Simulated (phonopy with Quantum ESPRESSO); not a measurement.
# Vibrational modes of WB₂

WB₂ in the hexagonal space group P6/mmm. Drawn are two of the zone-centre modes. The arrows give direction and relative size of each atom's displacement. Modes computed with LDA in Quantum ESPRESSO and phonopy by finite displacements in a 1 × 1 × 1 supercell (18 × 18 × 14 k-points for the unit cell).

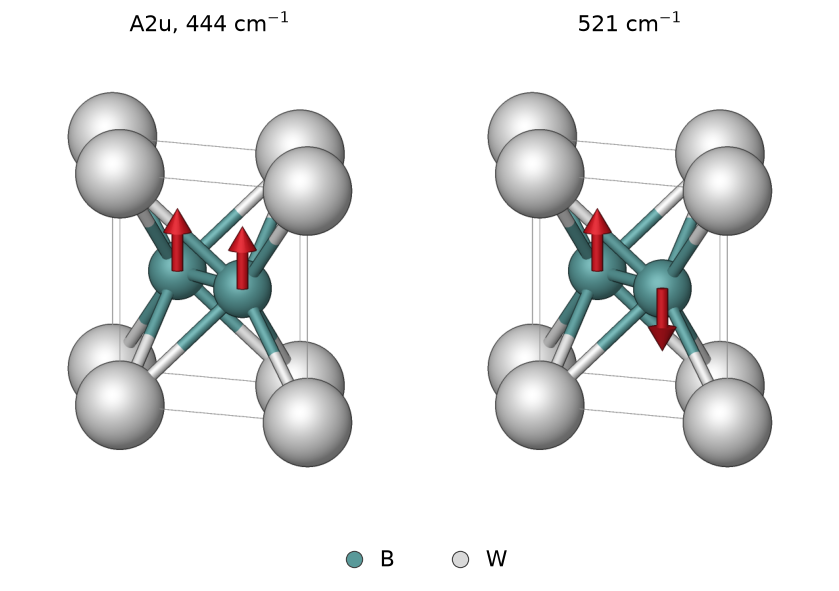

- The A2u mode at 444 cm⁻¹: B has 89 % of the kinetic energy.
- The mode at 521 cm⁻¹: the W atom stays at rest and the B atoms move.

Cost of the run (Quantum ESPRESSO, forces on displaced supercells, LDA, B2W, 3 atoms, k-mesh 18×18×14, supercell 1×1×1): 2.4 min of wall time on 4 threads of Arm Neoverse V1, shared host.

[This study's Quantum ESPRESSO runs used version 7.5.]
